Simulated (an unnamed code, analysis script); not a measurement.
# Energy of VAu₄ against its magnetic moment

VAu₄, tetragonal, space group I4/m (No. 87); a = 6.491 Å and c = 4.030 Å. The total spin moment was held at a series of values (the cell holds 5 atoms), computed with PBEsol in the unnamed code (a plane-wave cutoff of 420 eV and 11 × 11 × 11 k-points). The second plot shows the slope dE/dM, which is the magnetic field needed to hold each moment (1 meV/μB is 17.3 T). Energies count from the state without a moment.

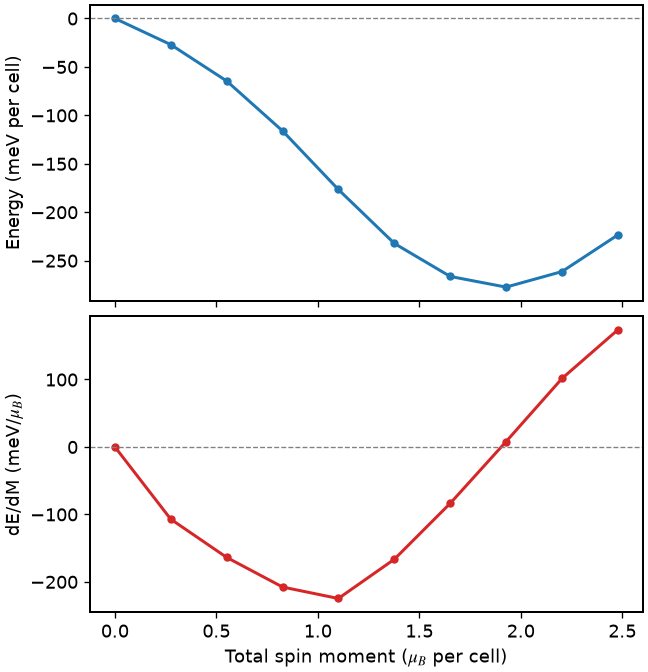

The curve falls from the start: without spin the crystal is unstable towards a moment, as by Stoner's criterion. A run with a free moment settles at 1.91 μB per cell, where the slope vanishes. The lowest point of the curve is 277 meV below the state without spin. Holding 2.48 μB would take about 3000 T. The real crystal is a ferromagnet below about 57 K (arXiv:2210.14069). The cell is a computed one from the Materials Project, not a measured one.

Wall times in the study that this comes from, which may hold more runs than are used here (unnamed code, VAu4, 5 atoms, k-mesh 11×11×11, cutoff 420 eV), on shared hosts:

| run | level | hardware | runs | wall time |
| --- | --- | --- | --- | --- |
| SCF, from a saved state | PBEsol, spin-polarised | 2 threads of Intel Xeon at 2.50GHz (Skylake/Cascade Lake) | 1 | 99 s |
| SCF | PBEsol | 1 thread of Intel Xeon at 2.50GHz (Skylake/Cascade Lake) | 2 | 1.9 to 2.1 min each |
| SCF | PBEsol, spin-polarised | 1 thread of Intel Xeon at 2.50GHz (Skylake/Cascade Lake) | 13 | 3.5 to 5.6 min each |

Each time is that of one step. Some steps read the files of earlier runs, which need not all be listed here.
